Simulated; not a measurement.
**C2H7BO3: a spread of methods and bases**

Aim: run C2H7BO3 under a spread of inputs, and see what each costs and gives.

The runs use an electronic-structure code, Gaussian basis; the settings change from run to run.

**1. The geometry**

The structure was relaxed beforehand with PBE0-D4 in a triple-zeta def2 set.

SMILES `CCOB(O)O`, 13 atoms, charge 0, spin multiplicity 1.

Atoms are counted from 1 here; the program's logs count them from 0.

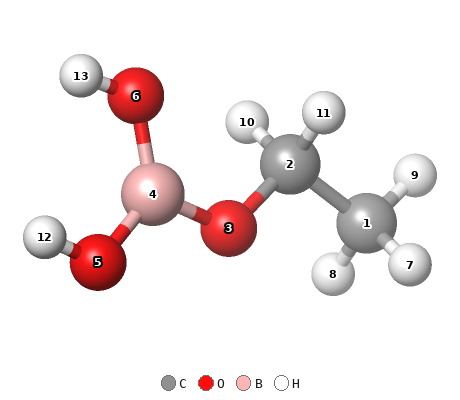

The geometry (carbon grey, oxygen red, boron pink, hydrogen white); atoms are numbered from 1 in the order of the file.

Geometry (Å):

```xyz
13

C    -0.95524   -1.05950    1.66661
C    -0.17589   -0.01971    0.90267
O    -0.16173   -0.37724   -0.46912
B     0.48854    0.38617   -1.37990
O     0.43889   -0.05198   -2.67713
O     1.14028    1.52172   -0.95763
H    -1.98146   -1.11936    1.29862
H    -0.49551   -2.04369    1.55621
H    -0.98234   -0.80693    2.72921
H     0.85092    0.04867    1.27807
H    -0.63004    0.97007    1.02191
H     0.90056    0.49618   -3.31101
H     1.58332    2.02090   -1.64380
```

**2. RPBE/6-31++G****

Options: atoms shaken by 0.15 Å.

in.yaml reads:

```yaml
crystal:
  periodic: [false, false, false]
  atoms:
    - {symbol: C, position_ang: [-1.082895, -1.012772, 1.502940]}
    - {symbol: C, position_ang: [-0.262742, -0.045290, 0.831896]}
    - {symbol: O, position_ang: [-0.265731, -0.476215, -0.374035]}
    - {symbol: B, position_ang: [0.484327, 0.364944, -1.429337]}
    - {symbol: O, position_ang: [0.412482, 0.040171, -2.478310]}
    - {symbol: O, position_ang: [1.219560, 1.419762, -1.073018]}
    - {symbol: H, position_ang: [-1.987632, -1.331124, 1.287253]}
    - {symbol: H, position_ang: [-0.632509, -2.023750, 1.677796]}
    - {symbol: H, position_ang: [-0.865311, -0.902110, 2.779666]}
    - {symbol: H, position_ang: [0.677204, -0.015095, 1.183267]}
    - {symbol: H, position_ang: [-0.720487, 0.770470, 0.857899]}
    - {symbol: H, position_ang: [1.009158, 0.401500, -3.341424]}
    - {symbol: H, position_ang: [1.636262, 2.072955, -1.414753]}
basis:
  gaussian: {orbitals: "6-31++G**"}
hamiltonian: {xc: {name: RPBE}}
```

Launch:

```console
dft run in.yaml --threads 4 --pin off --events-out ev --progress --plain --max-ram 10444MiB
```

The program printed:

```text
Functional definition: RPBE
  name "RPBE"
  cite "Hammer, Hansen & Nørskov, Phys. Rev. B 59, 7413 (1999) doi:10.1103/PhysRevB.59.7413"
  cite "Perdew, Burke & Ernzerhof, Phys. Rev. Lett. 77, 3865 (1996) doi:10.1103/PhysRevLett.77.3865"
  parameter kappa = 0.804
  parameter beta = 0.06672455060314922
  exchange = rpbe_x(kappa = kappa, mu = beta*pi^2/3)
  correlation = pbe_c(beta = beta)
1465 factors; their error is unknown
mean field evaluation 1: about -8976.7993 eV, gradient 1.1e2 eV
mean field evaluation 2: about -8763.9738 eV, gradient 2.7e2 eV
mean field evaluation 4: about -9002.1186 eV, gradient 1.3e1 eV
mean field evaluation 8: about -9002.4900 eV, gradient 2.2e-1 eV
mean field evaluation 16: about -9002.4132 eV, gradient 9.6e-4 eV
mean field -9002.41315398 eV, -330.8325813541 hartree, gradient 5.0e-5 eV, S^2 0.000000; 0 other end points of the search recorded, 0 dependent functions left out
reference -9002.41325892 eV, -330.8325852105 hartree; 24, 24 occupied and 132, 132 virtual orbitals, 1465 factors
Total energy: -9002.41325892 eV, -330.8325852105 hartree
```

Wall time 1.6 s (4 threads of Arm Neoverse V1, shared host).

**3. PBE0/def2-SVP**

Set apart from the defaults: density fitting with cc-pVTZ-jkfit, a point charge of 1.00 e beside it.

in.yaml reads:

```yaml
crystal:
  periodic: [false, false, false]
  atoms:
    - {symbol: C, position_ang: [-0.955237, -1.059498, 1.666606]}
    - {symbol: C, position_ang: [-0.175889, -0.019712, 0.902671]}
    - {symbol: O, position_ang: [-0.161735, -0.377236, -0.469124]}
    - {symbol: B, position_ang: [0.488538, 0.386167, -1.379905]}
    - {symbol: O, position_ang: [0.438895, -0.051975, -2.677126]}
    - {symbol: O, position_ang: [1.140277, 1.521721, -0.957626]}
    - {symbol: H, position_ang: [-1.981461, -1.119363, 1.298621]}
    - {symbol: H, position_ang: [-0.495508, -2.043688, 1.556206]}
    - {symbol: H, position_ang: [-0.982342, -0.806934, 2.729210]}
    - {symbol: H, position_ang: [0.850918, 0.048667, 1.278070]}
    - {symbol: H, position_ang: [-0.630041, 0.970071, 1.021909]}
    - {symbol: H, position_ang: [0.900563, 0.496180, -3.311013]}
    - {symbol: H, position_ang: [1.583322, 2.020899, -1.643797]}
basis:
  gaussian: {orbitals: def2-SVP, fitting: {mean_field: cc-pVTZ-jkfit}, point_charges: [{charge: 1.00, position_ang: [4.726, 0.645, 0.395]}]}
hamiltonian: {xc: {name: PBE0}}
```

Launched as before.

The program printed:

```text
Functional definition: PBE0
  name "PBE0"
  cite "Adamo & Barone, J. Chem. Phys. 110, 6158 (1999) doi:10.1063/1.478522"
  cite "Perdew, Burke & Ernzerhof, Phys. Rev. Lett. 77, 3865 (1996) doi:10.1103/PhysRevLett.77.3865"
  parent pbe
  parameter a = 0.25
  parameter kappa = 0.804
  parameter beta = 0.06672455060314922
  exchange = (1 - a)*pbe_x(kappa = kappa, mu = beta*pi^2/3) + a*exact_x
  correlation = pbe_c(beta = beta)
684 factors; integrals over basis functions are off by at most 1.1e-1 eV
mean field evaluation 1: about -8983.3286 eV, gradient 7.1e1 eV
mean field evaluation 2: about -8978.7141 eV, gradient 8.8e1 eV
mean field evaluation 4: about -8992.9504 eV, gradient 2.5e0 eV
mean field evaluation 8: about -8992.9673 eV, gradient 4.2e-2 eV
mean field evaluation 16: about -8992.9673 eV, gradient 2.3e-5 eV
mean field -8992.96730728 eV, -330.4854528904 hartree, gradient 2.3e-5 eV, S^2 0.000000; 0 other end points of the search recorded, 0 dependent functions left out
reference -8992.96733503 eV, -330.4854539101 hartree; 24, 24 occupied and 95, 95 virtual orbitals, 684 factors
Total energy: -8992.96733503 eV, -330.4854539101 hartree
```

It took 0.95 s on 4 threads of Arm Neoverse V1, shared host.

**4. wB97X-V/cc-pVDZ**

Set apart from the defaults: coordinates scaled by 1.05.

in.yaml reads:

```yaml
crystal:
  periodic: [false, false, false]
  atoms:
    - {symbol: C, position_ang: [-1.002999, -1.112473, 1.749936]}
    - {symbol: C, position_ang: [-0.184684, -0.020697, 0.947804]}
    - {symbol: O, position_ang: [-0.169822, -0.396098, -0.492580]}
    - {symbol: B, position_ang: [0.512965, 0.405475, -1.448900]}
    - {symbol: O, position_ang: [0.460840, -0.054573, -2.810982]}
    - {symbol: O, position_ang: [1.197290, 1.597807, -1.005508]}
    - {symbol: H, position_ang: [-2.080534, -1.175331, 1.363552]}
    - {symbol: H, position_ang: [-0.520284, -2.145872, 1.634016]}
    - {symbol: H, position_ang: [-1.031459, -0.847280, 2.865671]}
    - {symbol: H, position_ang: [0.893464, 0.051101, 1.341973]}
    - {symbol: H, position_ang: [-0.661543, 1.018574, 1.073004]}
    - {symbol: H, position_ang: [0.945591, 0.520989, -3.476564]}
    - {symbol: H, position_ang: [1.662488, 2.121944, -1.725987]}
basis:
  gaussian: {orbitals: cc-pVDZ}
hamiltonian: {xc: {name: wB97X-V}}
```

Launched as before.

The program printed:

```text
Functional definition: wB97X-V
  name "wB97X-V"
  cite "Mardirossian & Head-Gordon, Phys. Chem. Chem. Phys. 16, 9904 (2014) doi:10.1039/C3CP54374A"
  cite "Becke, J. Chem. Phys. 107, 8554 (1997) doi:10.1063/1.475007"
  cite "Vydrov & Van Voorhis, J. Chem. Phys. 133, 244103 (2010) doi:10.1063/1.3521275"
  parameter omega = 0.3/bohr
  parameter cx = 0.167
  parameter cx1 = 0.603
  parameter cx2 = 1.194
  parameter css0 = 0.556
  parameter css1 = -0.257
  parameter cos0 = 1.219
  parameter cos1 = -1.850
  parameter b = 6.0
  parameter c = 0.01
  exchange = spin_sum(e_x_unif_sr(omega)*poly(b97_u_x, 1 - cx, cx1, cx2)) + cx*exact_x_sr(omega) + exact_x_lr(omega)
  correlation = spin_sum(e_c_pw_same_spin*poly(b97_u_same, css0, css1))
      + integral(e_c_pw_opposite_spin*poly(b97_u_opposite, cos0, cos1)) + vv10(b, c)
1325 factors; their error is unknown
339 factors; integrals over basis functions are off by at most 5.8e-6 eV
mean field evaluation 1: about -9000.0050 eV, gradient 6.0e1 eV
mean field evaluation 2: about -9001.1135 eV, gradient 5.8e1 eV
mean field evaluation 4: about -9006.6520 eV, gradient 2.0e0 eV
mean field evaluation 8: about -9006.6662 eV, gradient 3.7e-2 eV
mean field evaluation 16: about -9006.6214 eV, gradient 1.3e-4 eV
mean field -9006.62143056 eV, -330.9872326659 hartree, gradient 2.5e-5 eV, S^2 0.000000; 0 other end points of the search recorded, 0 dependent functions left out
reference -9006.62142867 eV, -330.9872325962 hartree; 24, 24 occupied and 95, 95 virtual orbitals, 1325 factors
Total energy: -9006.62142867 eV, -330.9872325962 hartree
```

Run time: 4 s. Hardware: 4 threads of Arm Neoverse V1, shared host.

**5. r2SCAN50/cc-pVDZ**

This run has charge -1, multiplicity 2.

in.yaml reads:

```yaml
crystal:
  periodic: [false, false, false]
  atoms:
    - {symbol: C, position_ang: [-0.955237, -1.059498, 1.666606]}
    - {symbol: C, position_ang: [-0.175889, -0.019712, 0.902671]}
    - {symbol: O, position_ang: [-0.161735, -0.377236, -0.469124]}
    - {symbol: B, position_ang: [0.488538, 0.386167, -1.379905]}
    - {symbol: O, position_ang: [0.438895, -0.051975, -2.677126]}
    - {symbol: O, position_ang: [1.140277, 1.521721, -0.957626]}
    - {symbol: H, position_ang: [-1.981461, -1.119363, 1.298621]}
    - {symbol: H, position_ang: [-0.495508, -2.043688, 1.556206]}
    - {symbol: H, position_ang: [-0.982342, -0.806934, 2.729210]}
    - {symbol: H, position_ang: [0.850918, 0.048667, 1.278070]}
    - {symbol: H, position_ang: [-0.630041, 0.970071, 1.021909]}
    - {symbol: H, position_ang: [0.900563, 0.496180, -3.311013]}
    - {symbol: H, position_ang: [1.583322, 2.020899, -1.643797]}
basis:
  gaussian: {orbitals: cc-pVDZ}
total_charge: -1
magnetization: {spin_polarized: true, initial_magnetization: 1}
hamiltonian: {xc: {name: r2SCAN50}}
output: {forces: true}
```

The command is unchanged.

The program printed:

```text
Functional definition: r2SCAN50
  name "r2SCAN50"
  cite "Bursch, Neugebauer, Ehlert & Grimme, J. Chem. Phys. 156, 134105 (2022) doi:10.1063/5.0086040"
  cite "Furness, Kaplan, Ning, Perdew & Sun, J. Phys. Chem. Lett. 11, 8208 (2020) doi:10.1021/acs.jpclett.0c02405"
  cite "Furness, Kaplan, Ning, Perdew & Sun, J. Phys. Chem. Lett. 11, 9248 (2020) doi:10.1021/acs.jpclett.0c03077"
  parent r2scan
  parameter a = 0.5
  parameter k0 = 0.174
  parameter k1 = 0.065
  parameter a1 = 4.9479
  exchange = (1 - a)*r2scan_x(k0 = k0, k1 = k1, a1 = a1) + a*exact_x
  correlation = r2scan_c
1079 factors; integrals over basis functions are off by at most 1.3e-3 eV
mean field evaluation 1: about -8997.0690 eV, gradient 2.8e1 eV
mean field evaluation 2: about -8997.9926 eV, gradient 2.6e1 eV
mean field evaluation 4: about -9000.2720 eV, gradient 1.2e0 eV
mean field evaluation 8: about -9000.4448 eV, gradient 8.7e-2 eV
mean field evaluation 16: about -9000.4452 eV, gradient 2.6e-3 eV
mean field -9000.44516978 eV, -330.7602592685 hartree, gradient 2.1e-5 eV, S^2 0.750904; 2 other end points of the search recorded, 0 dependent functions left out
the calculation of the forces begins
reference -9000.44517744 eV, -330.7602595500 hartree; 25, 24 occupied and 94, 95 virtual orbitals, 1079 factors
Total energy: -9000.44517744 eV, -330.7602595500 hartree
Atom 0 at    -0.955237    -1.059498     1.666606 Å, force     0.099375     0.127420    -0.123883 eV/Å
Atom 1 at    -0.175889    -0.019712     0.902671 Å, force     0.064654    -0.204725    -1.095991 eV/Å
Atom 2 at    -0.161735    -0.377236    -0.469124 Å, force    -0.829930    -0.782926     1.874417 eV/Å
Atom 3 at     0.488538     0.386167    -1.379905 Å, force     1.442629     1.745177    -1.826371 eV/Å
Atom 4 at     0.438895    -0.051975    -2.677126 Å, force    -1.383518    -1.687679     1.716383 eV/Å
Atom 5 at     1.140277     1.521721    -0.957626 Å, force    -1.556784    -1.763587     2.390419 eV/Å
Atom 6 at    -1.981461    -1.119363     1.298621 Å, force     0.004350    -0.022993    -0.025070 eV/Å
Atom 7 at    -0.495508    -2.043688     1.556206 Å, force    -0.015569    -0.009308    -0.028859 eV/Å
Atom 8 at    -0.982342    -0.806934     2.729210 Å, force    -0.020136    -0.005392     0.096234 eV/Å
Atom 9 at     0.850918     0.048667     1.278070 Å, force    -0.003920     0.069147     0.019735 eV/Å
Atom 10 at    -0.630041     0.970071     1.021909 Å, force     0.056485     0.030414     0.035043 eV/Å
Atom 11 at     0.900563     0.496180    -3.311013 Å, force     1.248905     1.776186    -0.636362 eV/Å
Atom 12 at     1.583322     2.020899    -1.643797 Å, force     0.893460     0.728267    -2.395695 eV/Å
Dipole moment:    -0.665516    -0.633588     1.485462 e Å
```

Wall time 6.5 s (4 threads of Arm Neoverse V1, shared host).

Largest force 3.354 eV/Å, ⟨S²⟩ 0.751.

**6. RPA/ANO-RCC-VTZP**

This run has a grid of angular degree 11, the search for lower states set to off.

in.yaml: that of step 5 with these lines changed.

```diff
@@ -17,6 +17,5 @@
 basis:
-  gaussian: {orbitals: cc-pVDZ}
-total_charge: -1
-magnetization: {spin_polarized: true, initial_magnetization: 1}
-hamiltonian: {xc: {name: r2SCAN50}}
-output: {forces: true}
+  gaussian: {orbitals: ANO-RCC-VTZP, final_grid: {core_spheres: 5, valence_spheres: 4, degree: 11}}
+hamiltonian: {xc: {name: HF}}
+correlation: {method: rpa}
+scf: {lower_state_search: off}
```

Launched as before.

The program printed:

```text
Functional definition: HF
  name "HF"
  cite "Fock, Z. Phys. 61, 126 (1930) doi:10.1007/BF01340294"
  parent pbe
  exchange = exact_x
  correlation = 0
these checks for a lower state are left out or cut short: stability, starts, cluster_reference, orbital_swaps, neighbouring_geometries, increment
1609 factors; integrals over basis functions are off by at most 1.1e-3 eV
mean field evaluation 1: about -8962.9231 eV, gradient 5.4e1 eV
mean field evaluation 2: about -8963.0886 eV, gradient 5.4e1 eV
mean field evaluation 4: about -8968.6518 eV, gradient 4.2e0 eV
mean field evaluation 8: about -8968.7135 eV, gradient 2.6e-1 eV
mean field -8968.71372514 eV, -329.5941501862 hartree, gradient 1.3e-6 eV, S^2 0.000000; 0 other end points of the search recorded, 0 dependent functions left out
6 core orbitals not correlated: weight in the atoms' cores, before any rotation towards them, 1.000 or more for the frozen orbitals, at most 0.000 for the correlated occupied ones
reference -8968.71372514 eV, -329.5941501862 hartree; 18, 18 occupied and 254, 254 virtual orbitals, 1609 factors
Total energy: -9005.86583302 eV, -330.9594649683 hartree
Relativity: scalar
Checks for a lower state left out: stability, starts, cluster_reference, orbital_swaps, neighbouring_geometries, increment
```

Run time: 11 s. Hardware: 4 threads of Arm Neoverse V1, shared host; peak memory 0.95 GiB.

[end of part 1 of 2]
